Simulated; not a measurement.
# Run report: Ti2H4, geometry relaxation

- system: Ti2H4, multiplicity 5
- method: UKS r2SCAN-D4/def2-TZVP

The geometry: r2SCAN-D4/def2-TZVP start. Figures and captions count atoms from 1; the log counts them from 0 in places.

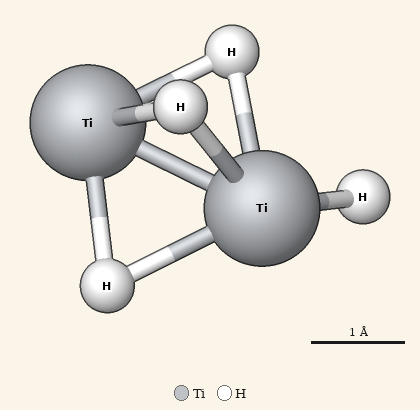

*The starting structure (ball-and-stick view, seen at a tilt). Sticks mark near contacts.*

Summary:

| quantity | value |
| --- | --- |
| outcome | converged |
| total energy | −46290.2340 eV |
| mean-field energy | −46290.2030 eV |
| dispersion energy | −0.0310 eV |
| ⟨S²⟩ | 6.017 |
| HOMO (either spin) | −3.40 eV |
| LUMO (either spin) | −2.80 eV |
| largest force (length of the vector) at the end | 0.007 eV/Å |
| dipole moment | 5.46 D |
| hardware | 4 threads of Intel Xeon, 31 GiB of memory available, shared host |
| wall time | 28 s (CPU time 1.7 min) |
| peak memory | 0.34 GiB |

Input file:
```yaml
crystal:
  periodic: [false, false, false]
  atoms:
    - {symbol: Ti, position_ang: [0.091963, 0.434706, -0.667199]}
    - {symbol: Ti, position_ang: [0.150060, -1.022683, 0.868922]}
    - {symbol: H, position_ang: [1.101335, -1.167025, -0.692319]}
    - {symbol: H, position_ang: [-1.498426, 0.852284, -1.308824]}
    - {symbol: H, position_ang: [1.140113, 0.531596, 0.973002]}
    - {symbol: H, position_ang: [-0.985056, 0.371123, 0.826408]}
basis:
  gaussian: {orbitals: def2-TZVP}
magnetization: {spin_polarized: true, initial_magnetization: 4}
hamiltonian: {xc: r2scan, dispersion: d4}
scf: {lower_state_search: "off"}
output: {orbitals: {seedname: orbitals}}
relax: {f_tol: 0.02, max_steps: 100}
```

Launched with:
```bash
dft run in.yaml --threads 4 --pin off --events-out ev --progress --plain --max-ram 3916MiB
```

The program's output:
```
Functional definition: r2SCAN
  name "r2SCAN"
  cite "Furness, Kaplan, Ning, Perdew & Sun, J. Phys. Chem. Lett. 11, 8208 (2020) doi:10.1021/acs.jpclett.0c02405"
  cite "Furness, Kaplan, Ning, Perdew & Sun, J. Phys. Chem. Lett. 11, 9248 (2020) doi:10.1021/acs.jpclett.0c03077"
  parent r2scan
  parameter k0 = 0.174
  parameter k1 = 0.065
  parameter a1 = 4.9479
  exchange = r2scan_x(k0 = k0, k1 = k1, a1 = a1)
  correlation = r2scan_c
these checks for a lower state are left out or cut short: stability, starts, cluster_reference, orbital_swaps, neighbouring_geometries, increment
1002 factors; their error is unknown
mean field evaluation 1: about -46274.3437 eV, gradient 5.7e1 eV
mean field evaluation 2: about -46195.6963 eV, gradient 1.2e2 eV
mean field evaluation 4: about -46238.1513 eV, gradient 1.1e2 eV
mean field evaluation 8: about -46289.2693 eV, gradient 1.4e0 eV
mean field evaluation 16: about -46289.3544 eV, gradient 1.9e-1 eV
mean field evaluation 32: about -46289.3651 eV, gradient 2.1e-6 eV
mean field -46289.36511514 eV, -1701.1027919228 hartree, gradient 2.1e-6 eV, S^2 6.018224; 0 other end points of the search recorded, 0 dependent functions left out
the calculation of the forces begins
reference -46289.36514217 eV, -1701.1027929161 hartree; 26, 22 occupied and 88, 92 virtual orbitals, 1002 factors
relax step   1: F+E_penalty+E_count = -46289.39495182 eV  Δ(F+E_penalty+E_count) = +0.000e0 eV  max|allowed force component| = 1.726e0 eV/Å  Δτ_max = 0.0000 Å  (77 SCF iters, accepted)
these checks for a lower state are left out or cut short: stability, starts, cluster_reference, orbital_swaps, neighbouring_geometries, increment
1002 factors; their error is unknown
mean field -46289.71112646 eV, -1701.1155076042 hartree, gradient 4.8e-6 eV, S^2 6.022370; 0 other end points of the search recorded, 0 dependent functions left out
the calculation of the forces begins
reference -46289.71115280 eV, -1701.1155085722 hartree; 26, 22 occupied and 88, 92 virtual orbitals, 1002 factors
relax step   2: F+E_penalty+E_count = -46289.74258983 eV  Δ(F+E_penalty+E_count) = -3.476e-1 eV  max|allowed force component| = 1.105e0 eV/Å  Δτ_max = 0.1950 Å  (56 SCF iters, accepted)
these checks for a lower state are left out or cut short: stability, starts, cluster_reference, orbital_swaps, neighbouring_geometries, increment
1002 factors; their error is unknown
mean field -46289.94660829 eV, -1701.1241614019 hartree, gradient 2.4e-6 eV, S^2 6.022976; 0 other end points of the search recorded, 0 dependent functions left out
the calculation of the forces begins
reference -46289.94663475 eV, -1701.1241623743 hartree; 26, 22 occupied and 88, 92 virtual orbitals, 1002 factors
relax step   3: F+E_penalty+E_count = -46289.97862094 eV  Δ(F+E_penalty+E_count) = -2.360e-1 eV  max|allowed force component| = 4.779e-1 eV/Å  Δτ_max = 0.1948 Å  (60 SCF iters, accepted)
these checks for a lower state are left out or cut short: stability, starts, cluster_reference, orbital_swaps, neighbouring_geometries, increment
1002 factors; their error is unknown
mean field evaluation 64: about -46290.1013 eV, gradient 1.2e-2 eV
mean field -46290.10133027 eV, -1701.1298473300 hartree, gradient 3.8e-6 eV, S^2 6.019466; 0 other end points of the search recorded, 0 dependent functions left out
the calculation of the forces begins
reference -46290.10135707 eV, -1701.1298483146 hartree; 26, 22 occupied and 88, 92 virtual orbitals, 1002 factors
relax step   4: F+E_penalty+E_count = -46290.13295562 eV  Δ(F+E_penalty+E_count) = -1.543e-1 eV  max|allowed force component| = 2.350e-1 eV/Å  Δτ_max = 0.2000 Å  (60 SCF iters, accepted)
these checks for a lower state are left out or cut short: stability, starts, cluster_reference, orbital_swaps, neighbouring_geometries, increment
1002 factors; their error is unknown
mean field -46290.16143178 eV, -1701.1320560196 hartree, gradient 5.0e-6 eV, S^2 6.018260; 0 other end points of the search recorded, 0 dependent functions left out
the calculation of the forces begins
reference -46290.16145906 eV, -1701.1320570222 hartree; 26, 22 occupied and 88, 92 virtual orbitals, 1002 factors
relax step   5: F+E_penalty+E_count = -46290.19276755 eV  Δ(F+E_penalty+E_count) = -5.981e-2 eV  max|allowed force component| = 1.788e-1 eV/Å  Δτ_max = 0.2000 Å  (75 SCF iters, accepted)
these checks for a lower state are left out or cut short: stability, starts, cluster_reference, orbital_swaps, neighbouring_geometries, increment
1002 factors; their error is unknown
mean field evaluation 96: about -46290.1967 eV, gradient 5.5e-3 eV
mean field -46290.19672652 eV, -1701.1333530775 hartree, gradient 4.7e-6 eV, S^2 6.017075; 0 other end points of the search recorded, 0 dependent functions left out
the calculation of the forces begins
reference -46290.19675393 eV, -1701.1333540847 hartree; 26, 22 occupied and 88, 92 virtual orbitals, 1002 factors
relax step   6: F+E_penalty+E_count = -46290.22796602 eV  Δ(F+E_penalty+E_count) = -3.520e-2 eV  max|allowed force component| = 9.748e-2 eV/Å  Δτ_max = 0.1994 Å  (51 SCF iters, accepted)
these checks for a lower state are left out or cut short: stability, starts, cluster_reference, orbital_swaps, neighbouring_geometries, increment
1002 factors; their error is unknown
mean field -46290.20252464 eV, -1701.1335661541 hartree, gradient 2.3e-6 eV, S^2 6.016809; 0 other end points of the search recorded, 0 dependent functions left out
the calculation of the forces begins
reference -46290.20255215 eV, -1701.1335671652 hartree; 26, 22 occupied and 88, 92 virtual orbitals, 1002 factors
relax step   7: F+E_penalty+E_count = -46290.23351794 eV  Δ(F+E_penalty+E_count) = -5.552e-3 eV  max|allowed force component| = 4.517e-2 eV/Å  Δτ_max = 0.0871 Å  (74 SCF iters, accepted)
these checks for a lower state are left out or cut short: stability, starts, cluster_reference, orbital_swaps, neighbouring_geometries, increment
1002 factors; their error is unknown
mean field -46290.20211418 eV, -1701.1335510701 hartree, gradient 4.2e-6 eV, S^2 6.016673; 0 other end points of the search recorded, 0 dependent functions left out
the calculation of the forces begins
reference -46290.20214173 eV, -1701.1335520826 hartree; 26, 22 occupied and 88, 92 virtual orbitals, 1002 factors
relax step   8: F+E_penalty+E_count = -46290.23310430 eV  Δ(F+E_penalty+E_count) = +4.136e-4 eV  max|allowed force component| = 6.059e-2 eV/Å  Δτ_max = 0.0198 Å  (53 SCF iters, rejected (line search))
these checks for a lower state are left out or cut short: stability, starts, cluster_reference, orbital_swaps, neighbouring_geometries, increment
1002 factors; their error is unknown
mean field evaluation 128: about -46290.2112 eV, gradient 2.3e-1 eV
mean field -46290.20290866 eV, -1701.1335802669 hartree, gradient 9.2e-6 eV, S^2 6.016744; 0 other end points of the search recorded, 0 dependent functions left out
the calculation of the forces begins
reference -46290.20293618 eV, -1701.1335812782 hartree; 26, 22 occupied and 88, 92 virtual orbitals, 1002 factors
relax step   9: F+E_penalty+E_count = -46290.23392364 eV  Δ(F+E_penalty+E_count) = -4.057e-4 eV  max|allowed force component| = 4.335e-3 eV/Å  Δτ_max = 0.0095 Å  (46 SCF iters, accepted)
these checks for a lower state are left out or cut short: stability, starts, cluster_reference, orbital_swaps, neighbouring_geometries, increment
1002 factors; their error is unknown
mean field -46290.20296167 eV, -1701.1335822149 hartree, gradient 2.6e-6 eV, S^2 6.016741; 0 other end points of the search recorded, 0 dependent functions left out
the calculation of the forces begins
reference -46290.20298919 eV, -1701.1335832263 hartree; 26, 22 occupied and 88, 92 virtual orbitals, 1002 factors
relax step  10: F+E_penalty+E_count = -46290.23397231 eV  Δ(F+E_penalty+E_count) = -4.867e-5 eV  max|allowed force component| = 5.070e-3 eV/Å  Δτ_max = 0.0122 Å  (51 SCF iters, accepted)
```

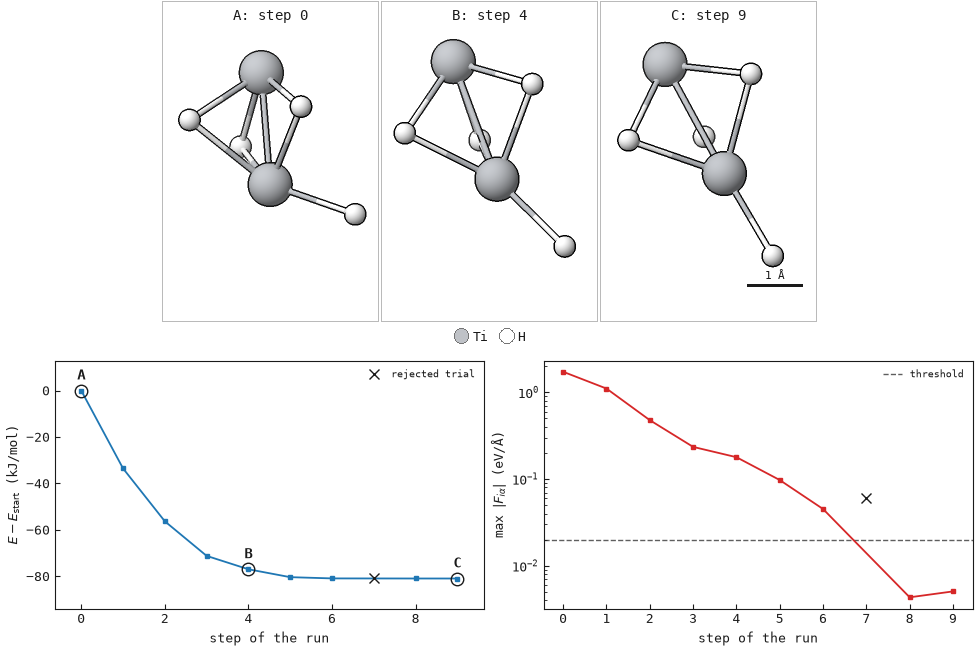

*Frames of the relaxation (ball-and-stick view, seen at a tilt) above the curves, on which the letters mark them (the first geometry is step 0 here and step 1 in the log).*

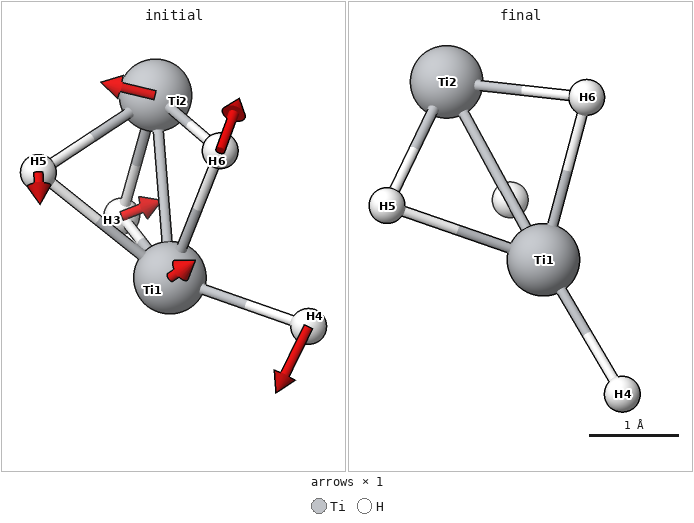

*Before (left) and after (right) the relaxation, at one scale (ball-and-stick view, seen at a tilt). The red arrows give the displacements, at true length.*

The atom that moves furthest after the best rigid fit is H4 (0.85 Å). Largest moves by element: H 0.85 Å, Ti 0.65 Å. Among the contacts that change: Ti1–Ti2 2.118 → 2.369 Å, Ti1–H6 1.843 → 1.922 Å, Ti2–H6 1.798 → 1.873 Å, Ti1–H4 1.765 → 1.813 Å. Among the angles that change: Ti2–Ti1–H4 116.8° → 177.8°, H4–Ti1–H6 77.1° → 128.5°, H3–Ti2–H6 111.6° → 85.9°. The energy falls by 81.0 kJ/mol in 9 geometry steps. Largest force component: 1.7 eV/Å at the start, 0.0051 eV/Å at the end. The line search rejected the trial step at point 7 (counted from 0) and went back. (Atoms are counted from 1 in the order of the input.)

```
Total energy: -46290.23399983 eV, -1701.1347228462 hartree
Atom 0 at    -0.266875     0.412886    -0.504053 Å, force    -0.003487    -0.004315    -0.004766 eV/Å
Atom 1 at     0.671655    -0.928145     1.208403 Å, force    -0.000867    -0.004505     0.002383 eV/Å
Atom 2 at     0.594597    -1.302289    -0.625429 Å, force     0.001961     0.003862     0.000836 eV/Å
Atom 3 at    -1.024928     1.385549    -1.832593 Å, force    -0.001070     0.001989    -0.001189 eV/Å
Atom 4 at     1.134591     0.806200     0.719294 Å, force     0.005070     0.002195     0.000836 eV/Å
Atom 5 at    -1.109050    -0.374200     1.034368 Å, force    -0.001608     0.000773     0.001901 eV/Å
Dipole moment:     0.454488    -0.636177     0.824546 e Å
Checks for a lower state left out: stability, starts, cluster_reference, orbital_swaps, neighbouring_geometries, increment
```

Trajectory as extended XYZ (Å, eV, eV/Å), 10 frames, from step=1 to step=10:
```
6
Properties=species:S:1:pos:R:3:forces:R:3 step=1 energy=-46289.39495
Ti    0.0920    0.4347   -0.6672    0.2042   1.3106  -1.0742
Ti    0.1501   -1.0227    0.8689    0.1368  -0.7493   1.7258
H     1.1013   -1.1670   -0.6923    0.0859  -0.1614  -0.4564
H    -1.4984    0.8523   -1.3088   -0.0217   0.0840  -0.3247
H     1.1401    0.5316    0.9730    0.0591  -0.2314  -0.1841
H    -0.9851    0.3711    0.8264   -0.4643  -0.2524   0.3136
6
Properties=species:S:1:pos:R:3:forces:R:3 step=2 energy=-46289.74259
Ti    0.0803    0.5114   -0.6078   -0.1647   0.7873  -1.1052
Ti    0.2078   -0.9836    0.9976    0.3595  -0.7011   1.0493
H     1.0286   -1.1608   -0.7406   -0.4382   0.1080   0.0166
H    -1.4619    0.8802   -1.4647    0.2074   0.0803  -0.0869
H     1.2659    0.5027    0.9185    0.0428   0.0228   0.1595
H    -1.1206    0.2501    0.8970   -0.0069  -0.2973  -0.0333
6
Properties=species:S:1:pos:R:3:forces:R:3 step=3 energy=-46289.97862
Ti    0.0959    0.5890   -0.6222   -0.4779  -0.3478   0.0042
Ti    0.3288   -0.9892    1.1501    0.1550  -0.0158  -0.3098
H     0.8496   -1.1827   -0.7788   -0.3131   0.1657   0.4102
H    -1.4162    0.9355   -1.5816    0.3235   0.1338   0.0947
H     1.2876    0.5514    0.9329    0.0235   0.1806   0.0610
H    -1.1457    0.0960    0.8997    0.2889  -0.1166  -0.2603
6
Properties=species:S:1:pos:R:3:forces:R:3 step=4 energy=-46290.13296
Ti   -0.0060    0.5180   -0.5969   -0.0553  -0.1617   0.0219
Ti    0.4482   -0.9813    1.1918    0.0753  -0.0191  -0.1675
H     0.7562   -1.2387   -0.7044   -0.1485   0.0371   0.2350
H    -1.3370    1.1057   -1.6507    0.0295   0.1254  -0.0405
H     1.2644    0.6469    0.8854    0.0031   0.1168   0.0224
H    -1.1257   -0.0506    0.8748    0.0959  -0.0985  -0.0713
6
Properties=species:S:1:pos:R:3:forces:R:3 step=5 energy=-46290.19277
Ti   -0.0920    0.4578   -0.5704   -0.1788   0.0025  -0.0780
Ti    0.5401   -0.9710    1.2208    0.0720   0.0396  -0.1319
H     0.6970   -1.2844   -0.6543   -0.0734  -0.0014   0.1447
H    -1.2491    1.2605   -1.7419    0.1593  -0.0161   0.0997
H     1.2209    0.7203    0.8181   -0.0106   0.0266   0.0129
H    -1.1170   -0.1832    0.9278    0.0315  -0.0512  -0.0474
6
Properties=species:S:1:pos:R:3:forces:R:3 step=6 energy=-46290.22797
Ti   -0.2019    0.3954   -0.5601    0.0203  -0.0011   0.0975
Ti    0.6410   -0.9200    1.2257    0.0066   0.0056  -0.0257
H     0.6225   -1.3463   -0.6010   -0.0010   0.0247   0.0020
H    -1.1078    1.3987   -1.7684    0.0238  -0.0065  -0.0184
H     1.1583    0.8043    0.7411   -0.0479  -0.0233  -0.0569
H    -1.1121   -0.3321    0.9627   -0.0018   0.0006   0.0015
6
Properties=species:S:1:pos:R:3:forces:R:3 step=7 energy=-46290.23352
Ti   -0.2587    0.4048   -0.5121    0.0083   0.0452  -0.0322
Ti    0.6679   -0.9290    1.2107    0.0072   0.0235   0.0088
H     0.6015   -1.3130   -0.6204   -0.0001   0.0021  -0.0053
H    -1.0388    1.3919   -1.8211    0.0112  -0.0155   0.0118
H     1.1369    0.8096    0.7225   -0.0181  -0.0364  -0.0079
H    -1.1088   -0.3643    1.0203   -0.0086  -0.0189   0.0248
6
Properties=species:S:1:pos:R:3:forces:R:3 step=8 energy=-46290.23310 accepted=F
Ti   -0.2616    0.4182   -0.5019   -0.0606  -0.0505  -0.0324
Ti    0.6759   -0.9247    1.2086   -0.0404  -0.0475   0.0026
H     0.5910   -1.3054   -0.6255    0.0061   0.0259   0.0136
H    -1.0241    1.3847   -1.8321    0.0028   0.0085  -0.0010
H     1.1302    0.8040    0.7173    0.0568   0.0549   0.0221
H    -1.1116   -0.3768    1.0335    0.0352   0.0087  -0.0050
6
Properties=species:S:1:pos:R:3:forces:R:3 step=9 energy=-46290.23392
Ti   -0.2626    0.4086   -0.5098    0.0017   0.0034  -0.0009
Ti    0.6673   -0.9273    1.2115    0.0017  -0.0020   0.0014
H     0.6031   -1.3061   -0.6218   -0.0043   0.0018  -0.0014
H    -1.0332    1.3901   -1.8249    0.0018  -0.0015  -0.0029
H     1.1367    0.8036    0.7167   -0.0001   0.0024   0.0002
H    -1.1113   -0.3688    1.0282   -0.0008  -0.0040   0.0035
6
Properties=species:S:1:pos:R:3:forces:R:3 step=10 energy=-46290.23397
Ti   -0.2669    0.4129   -0.5041   -0.0035  -0.0043  -0.0048
Ti    0.6717   -0.9281    1.2084   -0.0009  -0.0045   0.0024
H     0.5946   -1.3023   -0.6254    0.0020   0.0039   0.0008
H    -1.0249    1.3855   -1.8326   -0.0011   0.0020  -0.0012
H     1.1346    0.8062    0.7193    0.0051   0.0022   0.0008
H    -1.1091   -0.3742    1.0344   -0.0016   0.0008   0.0019
```

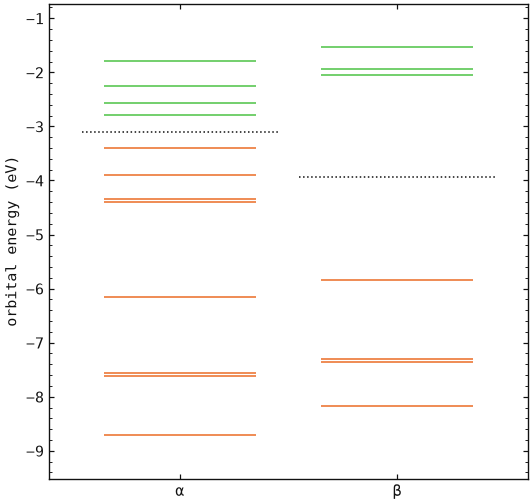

*Orbital energies near the frontier for α and β spins; the dotted line parts filled from empty levels, and levels within 0.02 eV of each other stand side by side.*

α: highest filled −3.40 eV, lowest empty −2.80 eV, 0.60 eV apart; β: highest filled −5.84 eV, lowest empty −2.04 eV, 3.80 eV apart.

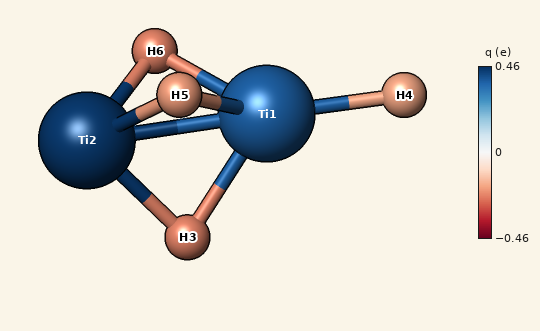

*Mulliken charges, as the colour of each atom (ball-and-stick view, seen at a tilt; atoms are numbered from 1 in the order of the input; Mulliken charges depend strongly on the basis).*

By element: Ti +0.38 to +0.44 and H −0.22 to −0.18 e.
